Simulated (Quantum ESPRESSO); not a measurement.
Two runs for the O K edge of atom 5 in Ca3SnO (Pm-3m). Run A: Quantum ESPRESSO XSpectra, LDA, excited-electron core hole (neutral cell), 10-atom cell with 6.8 Å between holes, 6×6×6 k points, dipole transitions, Lorentzian half width 0.4 eV. Run B differs in one choice.

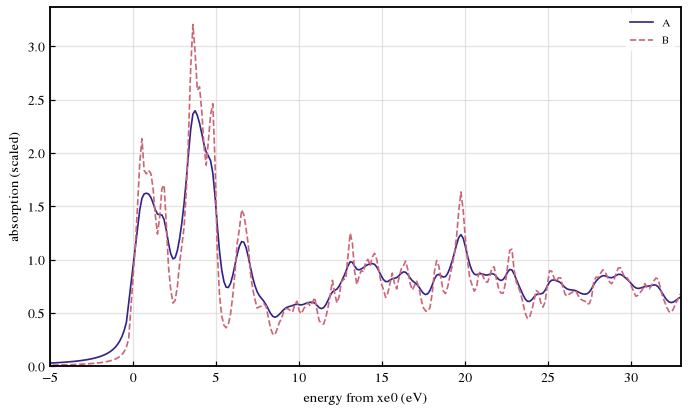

Energy from the energy zero of the input (xe0, at the border of filled and empty states); intensity scaled to a mean of 1 over the first 20 eV.

Question: What was changed?
a) the plane-wave cutoff
b) the radius of the reconstruction
c) the broadening
d) the k mesh of the field

(c): run B changes the broadening from Lorentzian half width 0.4 eV to Lorentzian half width 0.15 eV. Against the first run the r.m.s. difference is 18 %. The highest intensity below 16 eV goes from 3.8 eV (2.40) to 3.6 eV (3.21). Other settings could leave a like mark; this is the one that was changed.

Measured cost of this study's runs, whether or not they are used above (LDA, Ca3SnO, cutoff 50 Ry), on shared hosts:

| program | run | atoms | k-mesh | core hole | hardware | wall time |
| --- | --- | --- | --- | --- | --- | --- |
| Quantum ESPRESSO's pw.x | SCF | 5 | 6×6×6 | – | 4 MPI ranks of Arm Neoverse V2 | 25 s |
| Quantum ESPRESSO's pw.x | SCF | 10 | 5×5×5 | XCH | 4 MPI ranks of Arm Neoverse V2 | 70 s |
| Quantum ESPRESSO's xspectra.x | absorption spectrum | 10 | 6×6×6 | XCH | 4 MPI ranks of Arm Neoverse V2 | 3.5 min |
| Quantum ESPRESSO's xspectra.x | a stored spectrum broadened anew | 10 | 6×6×6 | XCH | 1 thread of Arm Neoverse V2 | 2.7 s |

Each time is that of one step. Some steps read the files of earlier runs, which need not all be listed here.

[Hosts, paths, dates, database ids (printed as entryN), source tags and the programs' standing remarks are cut or masked in the printed files.]

[Lists of maxima count a maximum above −3 eV only where it reaches 4 % of the highest in the window and stands out from its surroundings by 2 % of it (1.5 % where it reaches 55 %); shoulders and weaker maxima are passed over, and of the rest the first, up to two pre-edge ones and the few strongest are named.]

[This study's Quantum ESPRESSO runs used version 7.5.]
